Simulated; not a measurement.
# Lattice dynamics of TePd (P6_3/mmc)

Wanted: phonon frequencies of TePd (P6_3/mmc) and what follows from them.

Method: DFT PBEsol, scalar-relativistic, plane waves, PAW; PAW set soft_1.

## (1) Set-up

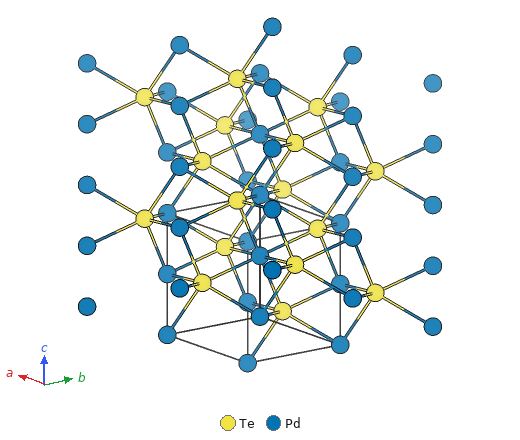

The starting structure, seen from a free direction (tellurium yellow, palladium blue). 2×2×2 cells are drawn. Bonds to atoms that aren't drawn are left out. Some periodic images of atoms are drawn too.

## (2) Bringing the structure to rest

Harmonic phonons are second derivatives at a point where the forces vanish, and they are wanted at zero stress, so atoms and cell are relaxed first.

File input.yaml:

```yaml
crystal:
  lattice:
    - [4.1521, 0.0, 0.0]
    - [-2.07605, 3.5958240791, 0.0]
    - [0.0, 0.0, 5.6719]
  atoms:
    - { symbol: Te, position: [0.3333333333, 0.6666666667, 0.25] }
    - { symbol: Te, position: [0.6666666667, 0.3333333333, 0.75] }
    - { symbol: Pd, position: [0.0, 0.0, 0.0] }
    - { symbol: Pd, position: [0.0, 0.0, 0.5] }
kpoints:
  mp_grid: { grid: [15, 15, 10] }
hamiltonian:
  xc: pbesol
  pseudopotentials: { kind: paw, paw: { folder: soft_1 }, xc_functional: pbe }
scf:
  occupations: { method: gaussian, width: 0.1 }
output:
  forces: true
  stress: true
  eigenvalues: true
relax:
  adjacent_minimum: "off"
  f_tol: 0.005
  max_steps: 80
  cell: { stress_tol: 0.05 }
```

Started as:

```bash
$ dft run input.yaml --threads 8 --pin off --max-ram 15360MiB --backend cpu --events-out ev --progress --plain --runs-dir out
```

Numbers of over 12 decimals in the logs are rounded to 6 here.

The program printed:

```text
Engine: dft, aarch64-unknown-linux-gnu
Pseudopotentials: kind: paw
Pseudopotential: Te, paw, valence charge 16, recommended cutoff 420 eV (normal), soft_1/Te.paw
Pseudopotential: Pd, paw, valence charge 18, recommended cutoff 420 eV (normal), soft_1/Pd.paw
Functional definition: PBEsol
  exchange = pbesol_x
  correlation = pbesol_c
Crystal: 4 atoms, lattice volume = 84.683 Å³
Basis set: ecut = 420 eV, 1645 PW (Γ), exchange–correlation on 60×60×80 points (8 copies of the dense FFT grid, shifted against one another)
Bands: 41, of which v1, the nominal top of the filled ones, is band 34 counted from 1 (33 counted from 0)
Symmetry: 24 space group operations
Space group: P63/mmc (ITA 194), of the structure as read, at distance tolerance 4.4e-5 Å
k-points: 162 of 2250
Non-local potential: Te, projectors of the file, l = 0: 2, l = 1: 2, l = 2: 2, l = 3: 1
Non-local potential: Pd, projectors of the file, l = 0: 2, l = 1: 2, l = 2: 2, l = 3: 1
PAW form: soft (Blöchl's): semilocal exchange-correlation on the pseudo side does not see the compensation charge
PAW frozen core: Te, regenerated for the run's functional, and the local potential with it (the file was generated under x = pbe(κ = 0.804, μ = 0.219515), c = pbe(β = 0.066725))
PAW frozen core: Pd, regenerated for the run's functional, and the local potential with it (the file was generated under x = pbe(κ = 0.804, μ = 0.219515), c = pbe(β = 0.066725))
PAW one-centre angular grid: Te, 590 points (default); XC on 64 Gauss nodes
PAW one-centre angular grid: Pd, 590 points (default); XC on 64 Gauss nodes
Initial density: superposition of atomic densities (chi_scale 0.1, normalization cell, long waves kept (reshape's long-wave potential 0.00 eV rms))
Initial wavefunctions: pseudopotential atomic-orbital guess
Functional: x = pbesol(κ = 0.804, μ = 0.123457), c = pbesol(β = 0.046)
SCF iter   1: F=—  HF=-27622.815437 eV  |F-HF|=—  |Δ(HF+E_count)|=         —  Δρ=1.46e-1  dr2=2.66e1  ethr=3.10e-3  ⟨swp⟩=8.5  Hψ=29672  notcnv=0  defer=11
preconditioner: auto → Kerker (q_TF=auto, 2.630 Å⁻¹)  [metal: Δε(μ)=0.004 eV  Ē_g=8.092 eV  σ=0.100 eV  W_gap=0.02  n_scr=22 (ndim 8)  ℏωp=22.8 eV  f_vac=0.009  D(μ)=3.09/eV (n_scr^D=22)]
SCF iter   2: F=—  HF=-27619.082106 eV  |F-HF|=—  |Δ(HF+E_count)|=    3.73e0  Δρ=6.04e-2  dr2=5.18e0  ethr=3.10e-3  ⟨swp⟩=3.0  Hψ=14739  notcnv=0  defer=286
SCF iter   3: F=—  HF=-27618.165033 eV  |F-HF|=—  |Δ(HF+E_count)|=   9.17e-1  Δρ=1.23e-2  dr2=2.04e-1  ethr=3.10e-3  ⟨swp⟩=2.1  Hψ=10150  notcnv=0  defer=298
SCF iter   4: F=—  HF=-27618.126384 eV  |F-HF|=—  |Δ(HF+E_count)|=   3.86e-2  Δρ=2.35e-3  dr2=6.73e-3  ethr=3.00e-4  ⟨swp⟩=2.1  Hψ=8960  notcnv=0  defer=304
SCF iter   5: F=—  HF=-27618.125709 eV  |F-HF|=—  |Δ(HF+E_count)|=   6.75e-4  Δρ=6.13e-4  dr2=5.31e-4  ethr=9.90e-6  ⟨swp⟩=2.0  Hψ=7857  notcnv=0  defer=304
[...]
SCF iter   2: F=—  HF=-27618.129125 eV  |F-HF|=—  |Δ(HF+E_count)|=   2.56e-5  Δρ=3.10e-6  dr2=5.76e-9  ethr=4.93e-11  ⟨swp⟩=3.0  Hψ=13327  notcnv=0
SCF iter   3: F=—  HF=-27618.129125 eV  |F-HF|=—  |Δ(HF+E_count)|=   2.31e-9  Δρ=5.98e-7  dr2=1.66e-10  ethr=8.47e-12  ⟨swp⟩=2.1  Hψ=10870  notcnv=0
SCF iter   4: F=-27618.129125 eV  HF=-27618.129125 eV  |F-HF|=2.18e-11  |Δ(HF+E_count)|=  3.64e-11  Δρ=1.54e-7  dr2=1.73e-11  ethr=1.00e-12  ⟨swp⟩=7.5  Hψ=28121  notcnv=0
SCF 5 converged in 4 iterations: F = -27618.129125 eV  dr2 = 1.73e-11
relax step   5: F+E_penalty+E_count = -27618.12912504 eV  Δ(F+E_penalty+E_count) = +1.739e-4 eV  max|allowed force component| = 3.007e-17 eV/Å  Δτ_max = 0.0000 Å  P = +0.022 GPa  Ω = 84.057 Å³  stress off target by 2.22e-2 GPa  SCF on the basis re-selected at this cell (its energy is not comparable with the rows above)  (4 SCF iters)
basis re-selected at this cell: Δ(F+E_penalty+E_count) = +1.739e-4 eV, ΔP = +0.002 GPa vs the last step (what re-selecting the basis moved, of the pressure what is left beyond the Pulay correction that the steps carried, after the strain that the cell walked since its last selection, with what the two solves' SCF thresholds leave and, on support functions, any second-order correction that the steps lacked; it is no m [...]
SCF converged after 4 iterations
Free energy (F): -27618.129125 eV
Harris-Foulkes:  -27618.129125 eV  (|F-HF|=2.18e-11)
Internal energy: -27618.116926 eV  (E = F + TS)
E sigma→0 (E₀):  -27618.123025 eV
Entropy (-TS):   -0.012199 eV (-3.050 meV/atom)
Fermi energy:    14.891848 eV
--- Per-component energies (eV) ---
  E_band       = -823.159779
  E_kinetic    = 1246.693168
  E_local      = -7411.966403  (includes V_loc(G=0)·N_el)
  E_nonlocal   = 881.808274
  E_hartree    = 3330.546543
  E_xc         = -520.890122
  E_vxc        = -556.565617  (∫ρ·V_xc dr)
  E_paw        = -16677.095851  (= ΣΔE_a)
  E_vpaw       = -1644.222508  (= ΣTr[D̂ρ^β])
  E_aug_tail   = 0.000608  (compensation charges beyond the density's cutoff)
  E_ewald      = -8468.567815
  E_core_change = 1.354673  (= ΣΔE_core)
  E_smearing   = -0.012199  (= −TS)
  E_closure    = -0.000000  (closes the sum)
  Σ components = -27618.129125   (vs F -27618.129125, Δ=0.00e0)
--- Forces (eV/Å), atoms counted from 1 ---
  atom   1  Te    -0.00000000    -0.00000000     0.00000000
  atom   2  Te     0.00000000     0.00000000     0.00000000
  atom   3  Pd     0.00000000     0.00000000     0.00000000
  atom   4  Pd     0.00000000     0.00000000     0.00000000
  max |Σ_I F_I| component: 9.25e-18 eV/Å
--- Stress (GPa, compression-positive) ---
        0.022198      -0.000000       0.000000
        0.000000       0.022198      -0.000000
        0.000000      -0.000000       0.020349
  P = ⅓ Tr σ = 0.0216 GPa (0.216 kbar)
--- Band table (eV; the first three rows and the last of 162) ---
  k-point 0: bands = [... 30 lower, 13.7690, 13.7690, 14.6983, 15.4242, 16.6767, 16.6767, 17.1255, 18.2119, ... 3 higher]
  k-point 1: bands = [... 30 lower, 13.9652, 13.9652, 14.5352, 15.1426, 16.6437, 16.6437, 17.2831, 18.4565, ... 3 higher]
  k-point 2: bands = [... 30 lower, 14.1400, 14.3847, 14.3847, 14.5119, 16.5420, 16.5420, 17.6784, 18.9666, ... 3 higher]
  k-point 161: bands = [... 30 lower, 12.5533, 12.5533, 12.9137, 12.9137, 17.0396, 17.0396, 20.2528, 20.2528, ... 3 higher]
--- Relaxed structure (4 steps of the walk, 3 accepted, 1 SCFs on fresh bases) ---
  F+E_penalty+E_count = -27618.12912504 eV   max|allowed force component| = 3.007e-17 eV/Å   (the final SCF, on the basis selected at the relaxed cell)
  cell:  # Å, volume = 84.0568 Å³
    - [4.157063, 0.0, 0]
    - [-2.078532, 3.600122, 0]
    - [0.0, 0, 5.616541]
  atoms:
    - { symbol: Te, position: [0.333333, 0.666667, 0.25] }
    - { symbol: Te, position: [0.666667, 0.333333, 0.75] }
    - { symbol: Pd, position: [0, 0, 0] }
    - { symbol: Pd, position: [0, 0, 0.5] }
```

Elapsed: 21 s, on 8 threads of Arm Neoverse V1, shared host; peak memory 0.77 GiB; 2.6 min of CPU time.

Relaxation path:

```csv
step,energy less that of the first step (eV),largest force component (eV/Å),pressure (GPa),volume (Å³)
1,0.0000,0.0000,-0.80,84.68
2,0.0002,0.0000,1.35,83.12
3,-0.0033,0.0000,-0.07,84.12
4,-0.0035,0.0000,0.02,84.06
5*,-0.0034,0.0000,0.02,84.06
```

Relaxation steps marked * repeat the geometry before them on a plane-wave basis chosen anew for their cell, so energy and pressure can jump there. Relaxation step 2 was tried and not accepted.

Forces are held to the 24 operations that the run works with; a distortion that breaks them can't arise in this run.

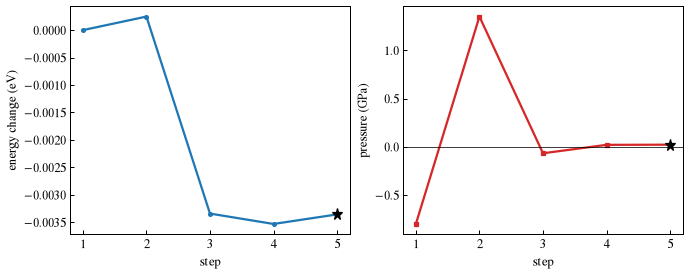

Energy and pressure along the relaxation. Stars mark steps on a basis chosen anew.

```csv
"conventional cell, symmetrised",before,after,change
a (Å),4.152,4.157,+0.1 %
b (Å),4.152,4.157,+0.1 %
c (Å),5.672,5.617,-1.0 %
volume (Å³/atom),21.17,21.01,-0.7 %
```

Numbers from this step:

```
pressure          : 0.02158 GPa
volume per atom   : 21.01 Å³
gap on the k-mesh : 0 eV
```

In this step the volume went from 21.17 to 21.01 Å³/atom.

## (3) Tight relaxation

Phonons need a cell at rest on their own settings, so the relaxation is repeated with tight tolerances on forces and stress on the k mesh and occupations of the first response run.

input.yaml, the sections that differ from step 2:

```yaml
crystal:
  lattice:
    - [4.1570630953, 0.0, 0.0]
    - [-2.0785315476, 3.6001222457, 0.0]
    - [0.0, 0.0, 5.6165412506]
  atoms:
    - { symbol: Te, position: [0.3333333333, 0.6666666667, 0.25] }
    - { symbol: Te, position: [0.6666666667, 0.3333333333, 0.75] }
    - { symbol: Pd, position: [0.0, 0.0, 0.0] }
    - { symbol: Pd, position: [0.0, 0.0, 0.5] }
kpoints:
  mp_grid: { grid: [16, 16, 10] }
scf:
  occupations: { method: methfessel_paxton, width: 0.2 }
relax:
  adjacent_minimum: "off"
  f_tol: 0.001
  max_steps: 60
  cell: { stress_tol: 0.01 }
# hamiltonian, output: as in step 2
```

The program printed:

```text
[...]
Crystal: 4 atoms, lattice volume = 84.057 Å³
Basis set: ecut = 420 eV, 1633 PW (Γ), exchange–correlation on 60×60×80 points (8 copies of the dense FFT grid, shifted against one another)
Bands: 41, of which v1, the nominal top of the filled ones, is band 34 counted from 1 (33 counted from 0)
Symmetry: 24 space group operations
[...]
k-points: 180 of 2560
[...]
--- Relaxed structure (3 steps of the walk, 2 accepted, 1 SCFs on fresh bases) ---
[...]
cell:  # Å, volume = 84.0657 Å³
    - [4.157057, -2.8867491062224063e-11, 0.0]
    - [-2.078529, 3.600117, 0.0]
    - [0.0, 0.0, 5.617155]
  atoms:
    - { symbol: Te, position: [0.333333, 0.666667, 0.25] }
    - { symbol: Te, position: [0.666667, 0.333333, 0.75] }
    - { symbol: Pd, position: [0, 0, 0] }
    - { symbol: Pd, position: [0, 0, 0.5] }
[key lines of the parts left out:]
SCF converged after 6 iterations
Free energy (F): -27618.124842 eV
Fermi energy:    14.889133 eV
P = ⅓ Tr σ = 0.0009 GPa (0.009 kbar)
```

Wall time 18 s (8 threads); peak memory 0.8 GiB.

Little changed from the start: no atom moved by 0.005 Å and no cell edge by 0.1 %.

Numbers from this step:

| Item | Value |
| --- | --- |
| pressure | 8.62e-4 GPa |
| volume per atom | 21.02 Å³ |

The forces vanish by symmetry and the pressure is 0.001 GPa, within the tolerances set. The cell now holds 21.02 Å³/atom.

## (4) Zone-centre response

The zone centre comes first: it holds the modes that light can see, as far as symmetry allows. No field response is asked, since the mesh shows no gap.

input.yaml, the sections that differ from step 3:

```yaml
crystal:
  lattice:
    - [4.1570571626, 0.0, 0.0]
    - [-2.0785285813, 3.6001171078, 0.0]
    - [0.0, 0.0, 5.6171549403]
  atoms:
    - { symbol: Te, position: [0.3333333333, 0.6666666667, 0.25] }
    - { symbol: Te, position: [0.6666666667, 0.3333333333, 0.75] }
    - { symbol: Pd, position: [0.0, 0.0, 0.0] }
    - { symbol: Pd, position: [0.0, 0.0, 0.5] }
output:
  eigenvalues: true
phonons:
  method: dfpt
# kpoints, hamiltonian, scf: as in step 3
# relax: removed
```

The program printed:

```text
[...]
Crystal: 4 atoms, lattice volume = 84.066 Å³
Basis set: ecut = 420 eV, 1633 PW (Γ), exchange–correlation on 60×60×80 points (8 copies of the dense FFT grid, shifted against one another)
Bands: 41, of which v1, the nominal top of the filled ones, is band 34 counted from 1 (33 counted from 0)
Symmetry: 24 space group operations
k-points: 690 of 2560 (irreducible under 2 space group operations, time reversal used)
[...]
SCF iter   1: F=—  HF=-27622.795141 eV  |F-HF|=—  |Δ(HF+E_count)|=         —  Δρ=1.47e-1  dr2=2.64e1  ethr=3.10e-3  ⟨swp⟩=8.3  Hψ=123953  notcnv=0
[...]
SCF iter  12: F=-27618.124842 eV  HF=-27618.124842 eV  |F-HF|=3.64e-12  |Δ(HF+E_count)|=  1.09e-11  S|Δr|=    0.00e0  Δρ=4.89e-8  dr2=1.33e-12  ethr=1.00e-12  ⟨swp⟩=13.5  Hψ=154462  notcnv=0
SCF 1 converged in 12 iterations: F = -27618.124842 eV  dr2 = 1.33e-12
[...]
DFPT response loops at Γ: preconditioner auto → Kerker (q_TF=auto, 2.634 Å⁻¹) (partly filled bands, converged f_vac=0.016); β = 1.00, the filter's whole step (`scf.mixing.beta` (0.50) is not read by the response loops under this deck's `scf.mixing.preconditioner`; to damp them name `kerker` or `kerker_dos`, under which they read `scf.mixing.beta`, and type it under 1.00, their step now; both keys bind the ground state too); Broyden in place of MSR1
SCF converged after 12 iterations
[...]
Free energy (F): -27618.124842 eV
[...]
Internal energy: -27618.122707 eV  (E = F + TS)
E sigma→0 (E₀):  -27618.124309 eV
Entropy (-TS):   -0.002136 eV (-0.534 meV/atom)
Fermi energy:    14.889133 eV
[...]
--- Band table (eV; the first three rows and the last of 690) ---
  k-point 0: bands = [... 30 lower, 13.7671, 13.7671, 14.6968, 15.4211, 16.6745, 16.6745, 17.1241, 18.2094, ... 3 higher]
  k-point 1: bands = [... 30 lower, 13.9634, 13.9634, 14.5338, 15.1395, 16.6416, 16.6416, 17.2816, 18.4540, ... 3 higher]
  k-point 2: bands = [... 30 lower, 14.1387, 14.3827, 14.3827, 14.5090, 16.5398, 16.5398, 17.6767, 18.9641, ... 3 higher]
  k-point 689: bands = [... 30 lower, 12.4632, 12.4632, 13.2362, 13.2362, 16.5002, 16.5002, 19.6898, 19.6898, ... 3 higher]
--- Phonons (Γ-DFPT): 4 representative perturbations + reference, on 690 of 2560 k-points (Σ response iterations 12) ---
  k mesh reduced under 2 symmetry operations, with k and −k counted as one. Each operation leaves every solved perturbation unchanged. A smaller set is not used because it would not reduce the number of displacements times k-points to solve
  ASR residual: 9.413e-5 → 0.000e0 eV/Å²; symmetrization residual: 6.332e-5 eV/Å²
  ASR residual per site (eV/Å²): 6.08e-5 6.08e-5 9.41e-5 9.41e-5
  Γ frequencies (cm⁻¹): 0.00 0.00 0.00 77.56 77.56 104.57 104.57 117.64 126.43 134.62 134.62 184.60
  non-analytic LO–TO correction: not included (Born effective charges unavailable; polar crystals: no LO–TO splitting at Γ)
```

Elapsed: 3 min, on 8 threads; peak memory 6.1 GiB; 22 min of CPU time.

This step gave:

```yaml
sum_rule_residual_before_enforcement: 9.41e-5 eV/Å²
point_group: 6/mmm
highest_optical_mode_at_the_zone_centre_no_lo_to_term: 184.6 cm⁻¹
lowest_optical_zone_centre_mode: 77.56 cm⁻¹
```

Patterns of degenerate modes are one choice out of their space. Modes at Γ, with each element's share of the kinetic energy:

| mode | frequency (cm⁻¹) | symmetry | Te % | Pd % |
| --- | --- | --- | --- | --- |
| 1 | 0.0 | acoustic | 55 | 45 |
| 2 | 0.0 | acoustic | 55 | 45 |
| 3 | 0.0 | acoustic | 55 | 45 |
| 4 | 77.6 | E2u | 0 | 100 |
| 5 | 77.6 | E2u | 0 | 100 |
| 6 | 104.6 | E2g | 100 | 0 |
| 7 | 104.6 | E2g | 100 | 0 |
| 8 | 117.6 | A2u | 45 | 55 |
| 9 | 126.4 | B1g | 100 | 0 |
| 10 | 134.6 | E1u | 45 | 55 |
| 11 | 134.6 | E1u | 45 | 55 |
| 12 | 184.6 | B2u | 0 | 100 |

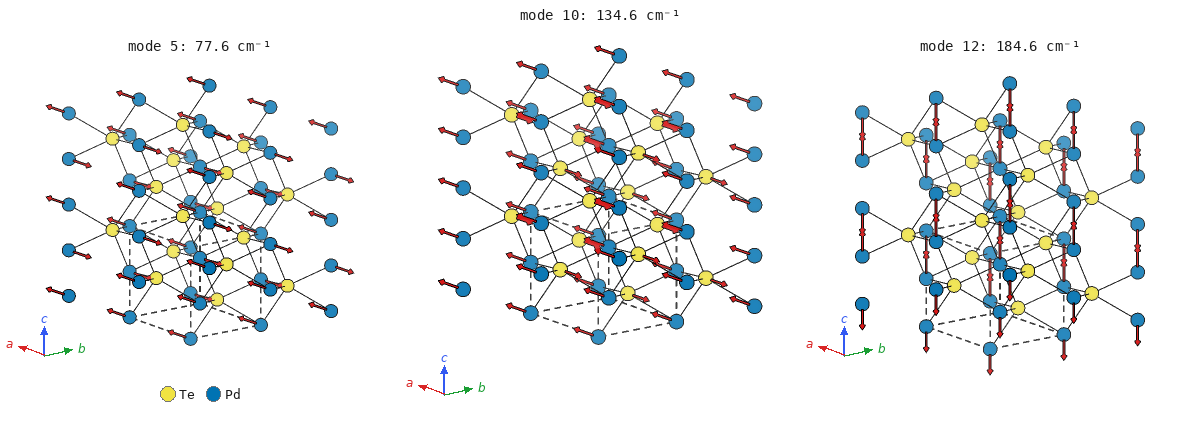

Displacement patterns of modes 5, 10 and 12 at Γ; arrows are exaggerated. Bonds to atoms that aren't drawn are left out. 2×2×2 cells are drawn. Some periodic images of atoms are drawn too.

Before it was imposed, the acoustic sum rule was missed by 9.4e-5 eV/Å². Small misses are needed for a sound result but don't prove that mesh and cutoff are converged. The lowest optical mode is real, 77.6 cm⁻¹.

(Part 1 of 2 ends here.)

[Logs are printed without paths, hosts, clocks, repeated set-up lines and the standing remarks that a program may print on its own settings, such as how far it seeks lower states.]

[Hosts, paths, dates, database ids (printed as entryN), source tags and the programs' standing remarks are cut or masked in the printed files.]
